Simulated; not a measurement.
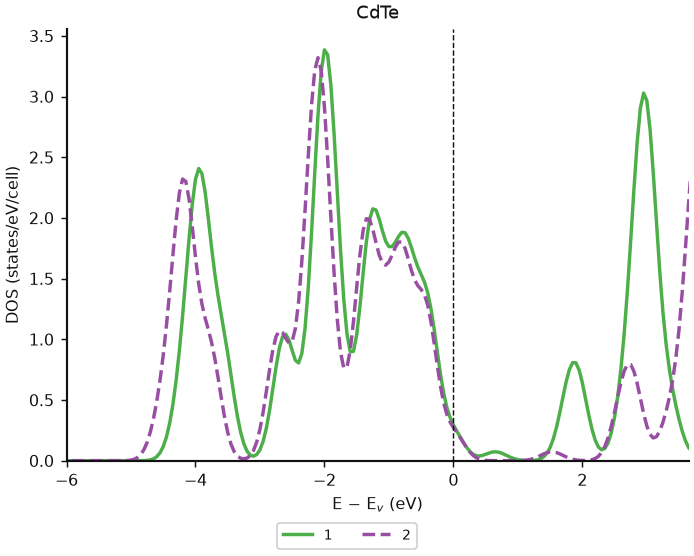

Total densities of states of CdTe, space group F-43m (No. 216), 2 atoms in the cell, by two methods on the same cell. The curves are built from the levels of the k mesh with Gaussians 0.4 eV wide, which also blur the band edges. Each is counted from its own valence-band top.

> Which curve is which? The methods: PBE, HSE06.

1 is PBE; 2 is HSE06. PBE gives a gap of 0.65 eV and HSE06 gives a gap of 1.53 eV.

Settings. PBE: DFT, PBE, plane waves, PAW, no spin polarisation, 4×4×4 k mesh, 420 eV cutoff. HSE06: DFT, HSE06, plane waves, PAW, no spin polarisation, 4×4×4 k mesh, 420 eV cutoff.

Spin-orbit coupling is left out, which matters for Te.

Cost: of two timed runs behind this (inputs of 2 atoms), the shorter took 0.89 s of wall time and the longer 10 s, on 4 threads of Arm Neoverse V1. The hosts were shared with other jobs. The program was a development build.
